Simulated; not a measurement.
PdP2: single-point calculation

- system: PdP2 (C2/c, 6 atoms in the cell)
- method: DFT, PBE, plane waves, PAW, no spin polarisation

The structure derives from a Materials Project entry. Figures and captions count atoms from 1; the log counts them from 0 in places.

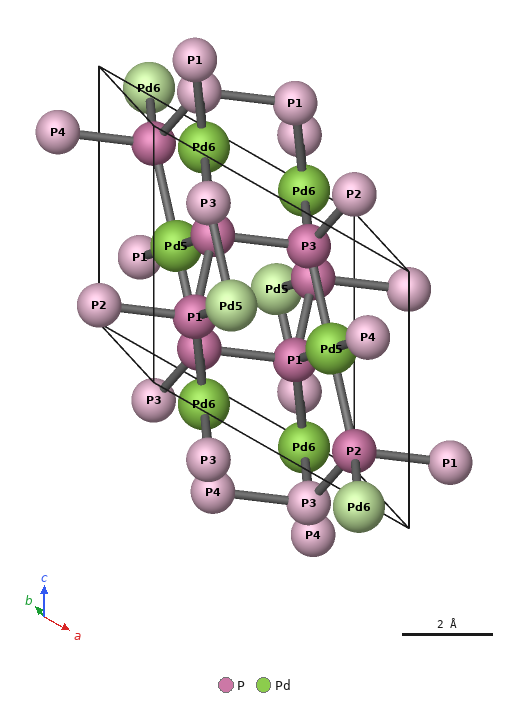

*The structure (ball-and-stick view of the cell 2 times as large as that of the calculation, set on its symmetry axes, seen slightly off an axis; neighbours outside the cell are drawn fainter; atoms are numbered from 1 in the order of the input).*

Summary

| quantity | value |
| --- | --- |
| outcome | converged |
| space group (tolerance 0.01 Å) | C2/c (15) |
| electrons treated | 56 |
| free energy | −16971.1835 eV |
| Fermi energy | 11.649 eV |
| pressure | 1.78 GPa |
| largest force (length of the vector) | 0.014 eV/Å |
| hardware | 8 threads of Intel Xeon @ 2.50GHz (Skylake/Cascade Lake), 189 GiB of memory available, shared host |
| wall time | 13 s (CPU time 53 s) |
| peak memory | 0.69 GiB |

Notes

Settings chosen away from the usual ones: scf.mixing.preconditioner = "ldos", scf.initial_density.chi_scale = 0.0, basis.xc_grid = 3.

Input
```yaml
crystal:
  lattice:
    - [3.4348890475, -2.9395760272, -0.0133955017]
    - [3.4348890475, 2.9395760272, -0.0133955017]
    - [-3.1011461545, 0.0, 5.0118327462]
  atoms:
    - { symbol: P, position: [0.0640537981, 0.3111361357, 0.3343091313] }
    - { symbol: P, position: [0.6888638643, 0.9359462019, 0.1656908687] }
    - { symbol: P, position: [0.3111361357, 0.0640537981, 0.8343091313] }
    - { symbol: P, position: [0.9359462019, 0.6888638643, 0.6656908687] }
    - { symbol: Pd, position: [0.5, 0.0, 0.5] }
    - { symbol: Pd, position: [0.0, 0.5, 0.0] }
basis:
  ecutwfc: 420
  ecutrho_ratio: 4
  xc_grid: 3
kpoints:
  mp_grid: { grid: [8, 8, 6] }
hamiltonian:
  xc: pbe
scf:
  occupations: { method: gaussian, width: 0.05 }
  mixing: { preconditioner: ldos }
  initial_density: { chi_scale: 0.0 }
output:
  forces: true
  stress: true
```

Launched with:
```bash
dft run input.yaml --threads 8 --pin off --max-ram 15360MiB --backend cpu --events-out ev --progress --plain --runs-dir out
```

The program's output
```
Engine: dft, x86_64-unknown-linux-gnu
Pseudopotentials: kind: paw
Pseudopotential: P, paw, valence charge 5, recommended cutoff 420 eV (normal), P.paw
Pseudopotential: Pd, paw, valence charge 18, recommended cutoff 420 eV (normal), Pd.paw
Functional definition: PBE
  parameter kappa = 0.804
  parameter beta = 0.06672455060314922
  exchange = pbe_x(kappa = kappa, mu = beta*pi^2/3)
  correlation = pbe_c(beta = beta)
Crystal: 6 atoms, lattice volume = 100.966 Å³
Basis set: ecut = 420 eV, 1979 PW (Γ), exchange–correlation on 96×96×120 points (27 copies of the dense FFT grid, shifted against one another)
Bands: 34, of which v1, the nominal top of the filled ones, is band 28 counted from 1 (27 counted from 0)
Symmetry: 4 space group operations
Space group: C2/c (ITA 15), of the structure as read, at distance tolerance 4.7e-5 Å
k-points: 114 of 384
Non-local potential: P, projectors of the file, l = 0: 2, l = 1: 2, l = 2: 2
Non-local potential: Pd, projectors of the file, l = 0: 2, l = 1: 2, l = 2: 2, l = 3: 1
PAW form: soft (Blöchl's): semilocal exchange-correlation on the pseudo side does not see the compensation charge
PAW one-centre angular grid: P, 110 points (default); XC on 64 Gauss nodes
PAW one-centre angular grid: Pd, 590 points (default); XC on 64 Gauss nodes
Initial density: superposition of atomic densities (chi_scale 0, normalization cell)
Initial wavefunctions: pseudopotential atomic-orbital guess
Functional: x = pbe(κ = 0.804, μ = 0.2195149727645171), c = pbe(β = 0.06672455060314922)
SCF iter   1: F=—  HF=-16978.402050 eV  |F-HF|=—  |Δ(HF+E_count)|=         —  Δρ=1.85e-1  dr2=5.14e1  ethr=3.10e-3  ⟨swp⟩=8.7  Hψ=19320  notcnv=0
SCF iter   2: F=—  HF=-16982.061409 eV  |F-HF|=—  |Δ(HF+E_count)|=    3.66e0  Δρ=2.12e-1  dr2=4.51e1  ethr=3.10e-3  ⟨swp⟩=4.4  Hψ=11703  notcnv=0  defer=161
SCF iter   3: F=—  HF=-16972.217428 eV  |F-HF|=—  |Δ(HF+E_count)|=    9.84e0  Δρ=5.93e-2  dr2=5.32e0  ethr=3.10e-3  ⟨swp⟩=3.6  Hψ=9228  notcnv=0  defer=169
SCF iter   4: F=—  HF=-16971.191634 eV  |F-HF|=—  |Δ(HF+E_count)|=    1.03e0  Δρ=7.78e-3  dr2=5.14e-2  ethr=3.10e-3  ⟨swp⟩=3.0  Hψ=7282  notcnv=0  defer=111
automatic band count: iteration 4 solves 33 bands in place of 34: the levels show a gap, and the empty bands left out lie too high to hold charge; the band table lists the bands solved (type scf.n_extra_bands for more)
SCF iter   5: F=—  HF=-16971.186387 eV  |F-HF|=—  |Δ(HF+E_count)|=   5.25e-3  Δρ=3.05e-3  dr2=1.03e-2  ethr=9.18e-5  ⟨swp⟩=3.0  Hψ=9065  notcnv=0  defer=113
SCF iter   6: F=—  HF=-16971.183656 eV  |F-HF|=—  |Δ(HF+E_count)|=   2.73e-3  Δρ=8.08e-4  dr2=8.50e-4  ethr=1.84e-5  ⟨swp⟩=2.0  Hψ=5674  notcnv=0  defer=113
SCF iter   7: F=—  HF=-16971.183476 eV  |F-HF|=—  |Δ(HF+E_count)|=   1.81e-4  Δρ=1.57e-4  dr2=4.28e-5  ethr=1.52e-6  ⟨swp⟩=2.4  Hψ=5548  notcnv=0  defer=113
SCF iter   8: F=—  HF=-16971.183468 eV  |F-HF|=—  |Δ(HF+E_count)|=   7.45e-6  Δρ=3.97e-5  dr2=2.56e-6  ethr=7.65e-8  ⟨swp⟩=2.1  Hψ=5698  notcnv=0  defer=113
SCF iter   9: F=—  HF=-16971.183468 eV  |F-HF|=—  |Δ(HF+E_count)|=   3.87e-7  Δρ=1.28e-5  dr2=2.35e-7  ethr=4.58e-9  ⟨swp⟩=2.0  Hψ=5643  notcnv=0  defer=113
SCF iter  10: F=-16971.183468 eV  HF=-16971.183468 eV  |F-HF|=1.05e-8  |Δ(HF+E_count)|=   1.52e-8  Δρ=2.79e-6  dr2=1.25e-8  ethr=1.79e-10  ⟨swp⟩=5.1  Hψ=14648  notcnv=0
SCF 1 converged in 10 iterations: F = -16971.183468 eV  dr2 = 1.25e-8
  greatest PAW one-centre occupation: 0.999 electrons in one spin orbital (limit 2), on the Pd atom at site 5 (counted from 0), in its partial waves of l = 0
```

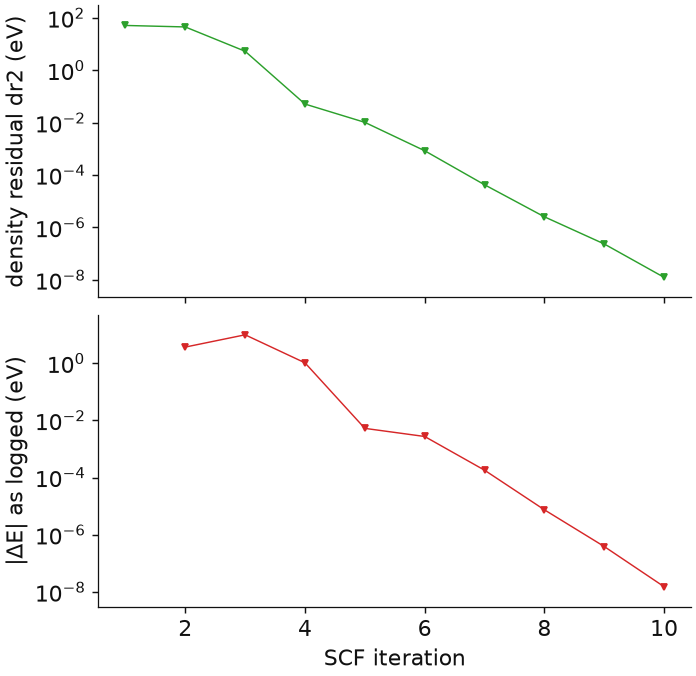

*Convergence of the self-consistent field: density residual dr2 and size of the energy change against the SCF iteration.*

The residual falls at every step.

```
SCF converged after 10 iterations
Free energy (F): -16971.183468 eV
Harris-Foulkes:  -16971.183468 eV  (|F-HF|=1.05e-8)
Internal energy: -16971.183468 eV  (E = F + TS)
E sigma→0 (E₀):  -16971.183468 eV
Fermi energy:    11.648844 eV
--- Per-component energies (eV) ---
  E_band       = -503.454061
  E_kinetic    = 1312.782473
  E_local      = -5894.175010  (includes V_loc(G=0)·N_el)
  E_nonlocal   = 564.410222
  E_hartree    = 2435.780010
  E_xc         = -586.623423
  E_vxc        = -670.865651  (∫ρ·V_xc dr)
  E_paw        = -9776.270697  (= ΣΔE_a)
  E_vpaw       = -687.156652  (= ΣTr[D̂ρ^β])
  E_aug_tail   = 0.000427  (compensation charges beyond the density's cutoff)
  E_ewald      = -5027.087470
  E_smearing   = -0.000000  (= −TS)
  E_closure    = 0.000000  (closes the sum)
  Σ components = -16971.183468   (vs F -16971.183468, Δ=0.00e0)
--- Forces (eV/Å), atoms counted from 1 ---
  atom   1  P      0.01226776    -0.00513051     0.00487276
  atom   2  P     -0.01226776    -0.00513051    -0.00487276
  atom   3  P      0.01226776     0.00513051     0.00487276
  atom   4  P     -0.01226776     0.00513051    -0.00487276
  atom   5  Pd    -0.00000000     0.00000000     0.00000000
  atom   6  Pd     0.00000000     0.00000000     0.00000000
  max |Σ_I F_I| component: 1.39e-17 eV/Å
--- Stress (GPa, compression-positive) ---
        1.791891       0.000000       0.036849
        0.000000       1.710721       0.000000
        0.036850       0.000000       1.839705
  P = ⅓ Tr σ = 1.7808 GPa (17.808 kbar)
```
